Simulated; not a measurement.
# Energy of ZnAu along a shift of atoms along one path

System: ZnAu (2 atoms in the cell).
Method: DFT PBEsol, scalar-relativistic, plane waves, PAW, no spin polarisation.

The 6 runs differ only in the geometry, by a shift of atoms along one path in a fixed cell. The shift s is measured from run 4: Zn1 moves along the Cartesian direction (0.00, 0.00, 1.00). The structure derives from an entry of the Crystallography Open Database.

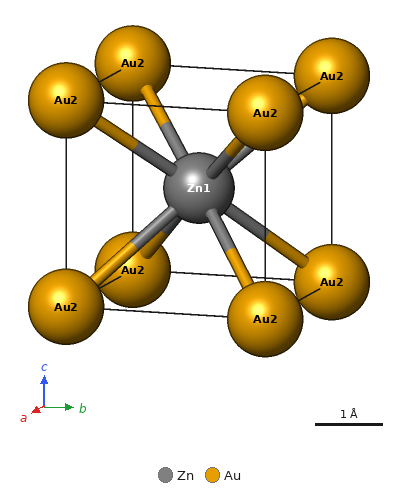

Figure 1. The structure of run 4 (ball-and-stick view of the cell of the calculation, seen slightly off an axis; atoms are numbered from 1 in the order of the input). An atom can appear more than once, as a periodic image.

## Input of run 4
```yaml
crystal:
  lattice:
    - [3.147, 0.0, 0.0]
    - [0.0, 3.147, 0.0]
    - [0.0, 0.0, 3.147]
  atoms:
    - { symbol: Zn, position: [0.5, 0.5, 0.5158881474] }
    - { symbol: Au, position: [0.0, 0.0, 0.0] }
basis:
  ecutwfc: 420
kpoints:
  mp_grid: { grid: [16, 16, 16] }
hamiltonian:
  xc: pbesol
scf:
  occupations: { method: gaussian, width: 0.15 }
output:
  forces: true
  stress: true
  eigenvalues: true
```

Command:
```bash
dft run input.yaml --threads 1 --pin off --max-ram 2560MiB --backend cpu --events-out ev --progress --plain --runs-dir out
```

Run 2 differs from it as follows:
```diff
-    - { symbol: Zn, position: [0.5, 0.5, 0.5158881474] }
+    - { symbol: Zn, position: [0.5, 0.5, 0.4682237051] }
```

## Results, with one run withheld

| run | shift s of Zn1 (Å) | free energy per atom, from the lowest run given (meV) | pressure (GPa) | force along the path (eV/Å) |
| --- | --- | --- | --- | --- |
| 1 | −0.2500 | 32.90 | −0.43 | 0.671 |
| 2 | −0.1500 | ? | ? | ? |
| 3 | −0.0250 | 0.00 | −2.42 | −0.083 |
| 4 | 0.0000 | 1.56 | −2.32 | −0.166 |
| 5 | 0.1000 | 18.25 | −1.31 | −0.502 |
| 6 | 0.1250 | 25.05 | −0.90 | −0.586 |

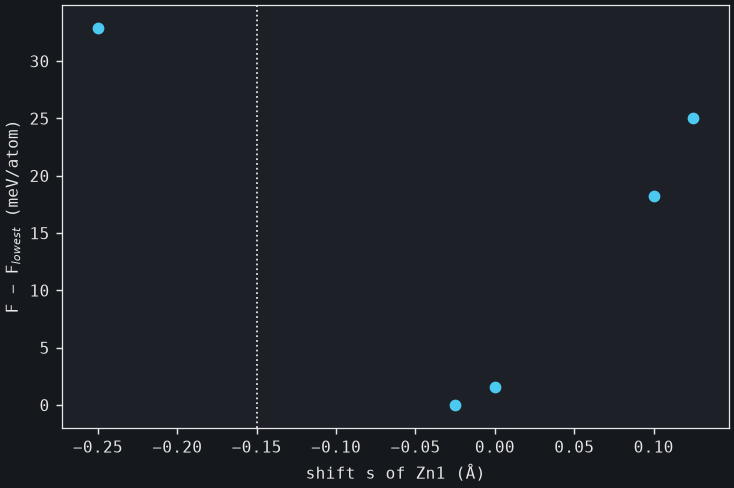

Figure 2. Free energy per atom of the runs given; the dotted line marks run 2.

What should run 2 give?

A cubic polynomial in the coordinate, fitted to the 5 runs given, misses them by under 0.01 meV per atom. With x = s + 0.0100, it reads F = 0.80975 + 66.403 x + 836.56 x² + 11.518 x³ (meV per atom). At run 2 it gives 7.88 meV per atom, and the run itself gives 7.81. The slope of the fit gives a force −dF/ds of 0.334 eV/Å along the path (summed over the atoms that move), and the printed forces give 0.334 eV/Å. The fit has its minimum at s = −0.0497 Å.

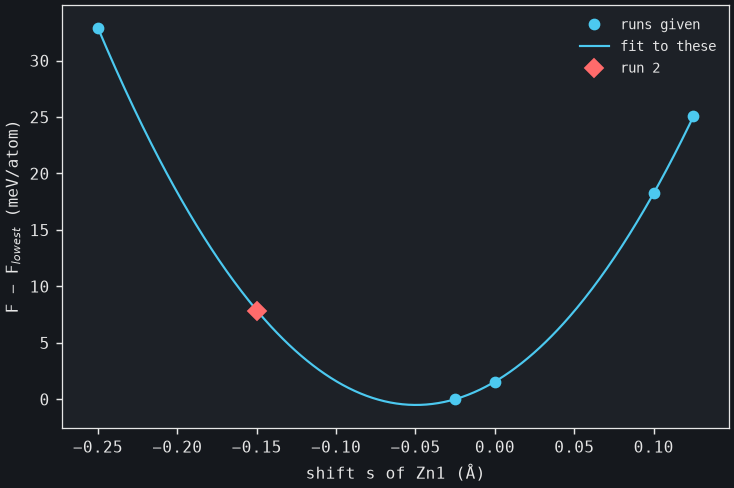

Figure 3. The fit and the withheld run.

## Output, shortened to warnings, some set-up lines, iterations and results (run 2)
```
Basis set: ecut = 420 eV, 619 PW (Γ), exchange–correlation on 48×48×48 points (8 copies of the dense FFT grid, shifted against one another)
Symmetry: 8 space group operations
k-points: 405 of 4096 (time reversal used)
Initial density: superposition of atomic densities (neutral atoms: chi_scale 0, normalization atom), corrected by the library's trained network
[...]
SCF iter   1: F=—  HF=-16288.437045 eV  |F-HF|=—  |Δ(HF+E_count)|=         —  Δρ=4.99e-3  dr2=4.75e-3  ethr=1.77e-3  ⟨swp⟩=5.0  Hψ=33524  notcnv=0
SCF iter   2: F=—  HF=-16288.436778 eV  |F-HF|=—  |Δ(HF+E_count)|=   2.67e-4  Δρ=1.45e-3  dr2=4.68e-4  ethr=1.53e-5  ⟨swp⟩=2.1  Hψ=15643  notcnv=0
SCF iter   3: F=—  HF=-16288.436628 eV  |F-HF|=—  |Δ(HF+E_count)|=   1.50e-4  Δρ=1.23e-3  dr2=3.52e-4  ethr=1.51e-6  ⟨swp⟩=2.0  Hψ=12639  notcnv=0
SCF iter   4: F=—  HF=-16288.436540 eV  |F-HF|=—  |Δ(HF+E_count)|=   8.86e-5  Δρ=3.83e-4  dr2=1.88e-5  ethr=1.13e-6  ⟨swp⟩=2.0  Hψ=12089  notcnv=0
SCF iter   5: F=—  HF=-16288.436530 eV  |F-HF|=—  |Δ(HF+E_count)|=   9.56e-6  Δρ=8.52e-5  dr2=5.26e-7  ethr=6.06e-8  ⟨swp⟩=2.0  Hψ=12089  notcnv=0
SCF iter   6: F=-16288.436531 eV  HF=-16288.436531 eV  |F-HF|=6.59e-9  |Δ(HF+E_count)|=   9.33e-7  Δρ=1.27e-5  dr2=2.50e-8  ethr=3.23e-10  ⟨swp⟩=6.1  Hψ=36420  notcnv=0
SCF 1 converged in 6 iterations: F = -16288.436531 eV  dr2 = 2.50e-8
SCF converged after 6 iterations
Free energy (F): -16288.436531 eV
Harris-Foulkes:  -16288.436531 eV  (|F-HF|=6.59e-9)
Internal energy: -16288.431464 eV  (E = F + TS)
E sigma→0 (E₀):  -16288.433998 eV
Entropy (-TS):   -0.005067 eV (-2.533 meV/atom)
Fermi energy:    16.861432 eV
--- Per-component energies (eV) ---
  E_band       = -172.003593
  E_kinetic    = 736.255433
  E_local      = -3258.077681  (includes V_loc(G=0)·N_el)
  E_nonlocal   = 690.550202
  E_hartree    = 1372.926428
  E_xc         = -363.203617
  E_vxc        = -328.385924  (∫ρ·V_xc dr)
  E_paw        = -11355.473788  (= ΣΔE_a)
  E_vpaw       = -758.203119  (= ΣTr[D̂ρ^β])
  E_aug_tail   = 0.000998  (compensation charges beyond the density's cutoff)
  E_ewald      = -4112.516275
  E_core_change = 1.106834  (= ΣΔE_core)
  E_smearing   = -0.005067  (= −TS)
  E_closure    = -0.000000  (closes the sum)
  Σ components = -16288.436531   (vs F -16288.436531, Δ=0.00e0)
--- Forces (eV/Å), atoms counted from 1 ---
  atom   1  Zn    -0.00000000     0.00000000     0.33363496
  atom   2  Au     0.00000000     0.00000000    -0.33336347
  max |Σ_I F_I| component: 2.71e-4 eV/Å
--- Stress (GPa, compression-positive) ---
       -1.801903       0.000000       0.000000
        0.000000      -1.801903       0.000000
        0.000000       0.000000      -2.223726
  P = ⅓ Tr σ = -1.9425 GPa (-19.425 kbar)
```

Notes: Spin–orbit coupling is left out, which matters for Au.

Run times: 6 timed runs behind this (PBEsol single point; inputs of 2 atoms) took 19 to 20 s of wall time each (median 19 s), on one thread of Arm Neoverse V2. The hosts were shared with other jobs. The program was a development build.
